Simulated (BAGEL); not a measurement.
# C4H4 (1-buten-3-yne) at B3LYP/cc-pVDZ (density fitting with cc-pvqz-jkfit)

Aim: the energy change on altering one bond length of C4H4 (1-buten-3-yne) at B3LYP/cc-pVDZ (density fitting with cc-pvqz-jkfit), from 2 runs. 

The results are computed with BAGEL 1.2.2.

1 further run of the same task is left out (set aside as unsound or not needed).

**Measured values to compare with.**

From NIST CCCBDB, for the gas: dipole moment 0.22 D.

The results are compared with them further down.

**1. The system as given**

C4H4: 8 atoms, total charge 0, spin state singlet. As SMILES, `C#CC=C`. The coordinates come from a PBE0-D4/def2-TZVP relaxation.

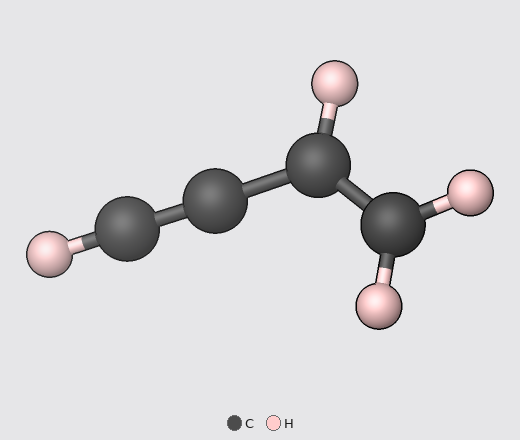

Viewed from a chosen angle; carbon dark grey, hydrogen pink.

**2. A single-point energy at B3LYP/cc-pVDZ (density fitting with cc-pvqz-jkfit)**

Input file job.json:

```json
{ "bagel" : [

{
  "title" : "molecule",
  "basis" : "cc-pvdz.json",
  "df_basis" : "cc-pvqz-jkfit",
  "angstrom" : true,
  "geometry" : [
    { "atom" : "C", "xyz" : [   -1.091410,    1.580200,   -0.894340 ] },
    { "atom" : "C", "xyz" : [   -0.344360,    0.836000,   -0.315100 ] },
    { "atom" : "C", "xyz" : [    0.557310,   -0.009980,    0.378930 ] },
    { "atom" : "C", "xyz" : [    0.447630,   -1.336260,    0.433930 ] },
    { "atom" : "H", "xyz" : [   -1.757270,    2.231190,   -1.409380 ] },
    { "atom" : "H", "xyz" : [    1.379720,    0.485740,    0.888310 ] },
    { "atom" : "H", "xyz" : [    1.169620,   -1.929270,    0.981270 ] },
    { "atom" : "H", "xyz" : [   -0.361240,   -1.857610,   -0.063610 ] }
  ]
},
{ "title" : "ks", "xc_func" : "b3lyp" },
{ "title" : "print", "file" : "orbitals.molden", "orbitals" : true }

]}
```

The basis set cc-pVDZ is read from a file made from the Basis Set Exchange's data (not shown).

On the command line:

```
$ BAGEL_NUM_THREADS=1 BAGEL job.json > job.out
```

The program printed:

```text
* using 1 threads per process

  ===============================================================
  ===============================================================

  *** Geometry ***

  { "atom" : "C", "xyz" : [     -2.062466,      2.986145,     -1.690058 ] },
  { "atom" : "C", "xyz" : [     -0.650746,      1.579811,     -0.595453 ] },
  { "atom" : "C", "xyz" : [      1.053163,     -0.018859,      0.716074 ] },
  { "atom" : "C", "xyz" : [      0.845898,     -2.525165,      0.820009 ] },
  { "atom" : "H", "xyz" : [     -3.320759,      4.216338,     -2.663342 ] },
  { "atom" : "H", "xyz" : [      2.607293,      0.917916,      1.678663 ] },
  { "atom" : "H", "xyz" : [      2.210261,     -3.645792,      1.854332 ] },
  { "atom" : "H", "xyz" : [     -0.682645,     -3.510374,     -0.120205 ] },

  Number of auxiliary basis functions:      628

  Since a DF basis is specified, we compute 2- and 3-index integrals:
    o Being stored without compression. Storage requirement is 0.029 GB

  Number of basis functions:       76
  Number of electrons      :       28

    * METHOD: MOLECULE                             0.38

  *** Kohn-Sham DFT ***

    * Removing 13098 points whose weight is below 1.00e-10
    * Grid points: 106150

  === Nuclear Repulsion ===
    90.4501757952

       - DIIS with orbital gradients will be used.

  === KS iteration (b3lyp / cc-pvdz.json) ===
      0       -124.96392079          0.10514303           0.27
      1       -129.51944101          0.15198621           0.27
      2       -123.92106860          0.13679978           0.27
      3       -149.03253357          0.10532720           0.27
      4       -153.32960335          0.06414803           0.27
      5       -151.96445880          0.08805476           0.27
      6       -152.91884584          0.06870118           0.27
      7       -153.54130321          0.05878672           0.27
      8       -154.05955949          0.04145686           0.27
      9       -154.72649652          0.00655086           0.27
     10       -154.74120793          0.00238885           0.27
     11       -154.74330670          0.00055549           0.28
     12       -154.74341623          0.00011021           0.27
     13       -154.74341973          0.00003551           0.27
     14       -154.74342019          0.00000838           0.27
     15       -154.74342019          0.00000909           0.27
     16       -154.74342021          0.00000228           0.27
     17       -154.74342021          0.00000028           0.28
     18       -154.74342021          0.00000016           0.28
     19       -154.74342021          0.00000007           0.27
     20       -154.74342021          0.00000002           0.28
     21       -154.74342021          0.00000000           0.27
    * SCF iteration converged.

    * Permanent dipole moment:
           (   -0.073956,     0.105554,    -0.060473) a.u.

    * METHOD: KS                                   6.55

    * METHOD: PRINT                                0.01

  ===============================================================
```

Wall time 7.2 s (1 thread of Arm Neoverse V1, shared host); peak memory 0.38 GiB.

**3. The distorted shape**

Input file input.json:

```json
{ "bagel" : [

{
  "title" : "molecule",
  "basis" : "cc-pvdz.json",
  "df_basis" : "cc-pvqz-jkfit",
  "angstrom" : true,
  "geometry" : [
    { "atom" : "C", "xyz" : [   -0.991517,    1.482537,   -0.817073 ] },
    { "atom" : "C", "xyz" : [   -0.244467,    0.738337,   -0.237833 ] },
    { "atom" : "C", "xyz" : [    0.657203,   -0.107643,    0.456197 ] },
    { "atom" : "C", "xyz" : [    0.547523,   -1.433923,    0.511197 ] },
    { "atom" : "H", "xyz" : [   -1.757270,    2.231190,   -1.409380 ] },
    { "atom" : "H", "xyz" : [    1.479613,    0.388077,    0.965577 ] },
    { "atom" : "H", "xyz" : [    1.269513,   -2.026933,    1.058537 ] },
    { "atom" : "H", "xyz" : [   -0.261347,   -1.955273,    0.013657 ] }
  ]
},
{ "title" : "ks", "xc_func" : "b3lyp" },
{ "title" : "print", "file" : "orbitals.molden", "orbitals" : true }

]}
```

The basis set cc-pVDZ is read from a file made from the Basis Set Exchange's data (not shown).

On the command line:

```
$ BAGEL_NUM_THREADS=1 BAGEL input.json > input.out
```

The program printed:

```text
* using 1 threads per process

  ===============================================================
  ===============================================================

  *** Geometry ***

  { "atom" : "C", "xyz" : [     -1.873696,      2.801589,     -1.544044 ] },
  { "atom" : "C", "xyz" : [     -0.461976,      1.395255,     -0.449439 ] },
  { "atom" : "C", "xyz" : [      1.241934,     -0.203416,      0.862087 ] },
  { "atom" : "C", "xyz" : [      1.034669,     -2.709722,      0.966022 ] },
  { "atom" : "H", "xyz" : [     -3.320759,      4.216338,     -2.663342 ] },
  { "atom" : "H", "xyz" : [      2.796063,      0.733359,      1.824676 ] },
  { "atom" : "H", "xyz" : [      2.399032,     -3.830348,      2.000345 ] },
  { "atom" : "H", "xyz" : [     -0.493874,     -3.694930,      0.025808 ] },

  Number of auxiliary basis functions:      628

  Since a DF basis is specified, we compute 2- and 3-index integrals:
    o Being stored without compression. Storage requirement is 0.029 GB

  Number of basis functions:       76
  Number of electrons      :       28

    * METHOD: MOLECULE                             0.38

  *** Kohn-Sham DFT ***

    * Removing 12916 points whose weight is below 1.00e-10
    * Grid points: 106332

  === Nuclear Repulsion ===
    89.8998169660

       - DIIS with orbital gradients will be used.

  === KS iteration (b3lyp / cc-pvdz.json) ===
      0       -125.26921418          0.10559698           0.27
      1       -129.65468877          0.14969793           0.27
      2       -124.06779139          0.13645144           0.27
      3       -149.21216000          0.10231536           0.27
      4       -153.46244702          0.05940895           0.27
      5       -152.23395047          0.08178153           0.27
      6       -152.82168436          0.06901245           0.27
      7       -153.62005388          0.05628154           0.27
      8       -154.08158903          0.04099354           0.27
      9       -154.71756377          0.00598044           0.27
     10       -154.72977007          0.00137857           0.27
     11       -154.73037857          0.00056567           0.27
     12       -154.73050031          0.00014694           0.27
     13       -154.73050630          0.00005488           0.27
     14       -154.73050752          0.00001152           0.27
     15       -154.73050757          0.00000332           0.27
     16       -154.73050758          0.00000291           0.27
     17       -154.73050758          0.00000064           0.27
     18       -154.73050758          0.00000012           0.27
     19       -154.73050758          0.00000004           0.28
     20       -154.73050758          0.00000004           0.28
     21       -154.73050758          0.00000001           0.28
    * SCF iteration converged.

    * Permanent dipole moment:
           (   -0.031691,     0.061122,    -0.027478) a.u.

    * METHOD: KS                                   6.55

    * METHOD: PRINT                                0.01

  ===============================================================
```

Wall time 7.2 s (1 thread of Arm Neoverse V1, shared host); peak memory 0.38 GiB.

**4. Outcome**

Level: B3LYP/cc-pVDZ (density fitting with cc-pvqz-jkfit).

| quantity | value |
| --- | --- |
| first shape: total energy | -154.74342 Eh |
| first shape: dipole moment | 0.36 D |
| first shape: HOMO energy | -6.79 eV |
| first shape: LUMO energy | -0.90 eV |
| first shape: HOMO–LUMO gap | 5.89 eV |
| distorted shape: total energy | -154.73051 Eh |
| distorted shape: dipole moment | 0.19 D |
| distorted shape: HOMO energy | -6.76 eV |
| distorted shape: LUMO energy | -0.86 eV |
| distorted shape: HOMO–LUMO gap | 5.90 eV |
| energy change with the C1–H5 bond stretched from 1.064 to 1.224 Å | 0.351 eV |

**Reading.** With the C1–H5 bond stretched from 1.064 to 1.224 Å the energy rises by 0.35 eV (33.9 kJ/mol). The first shape isn't relaxed at this level, so the change isn't measured from a minimum. The measured dipole moment is 0.22 D (NIST CCCBDB); the computed value is 0.14 D (64 %) too high.
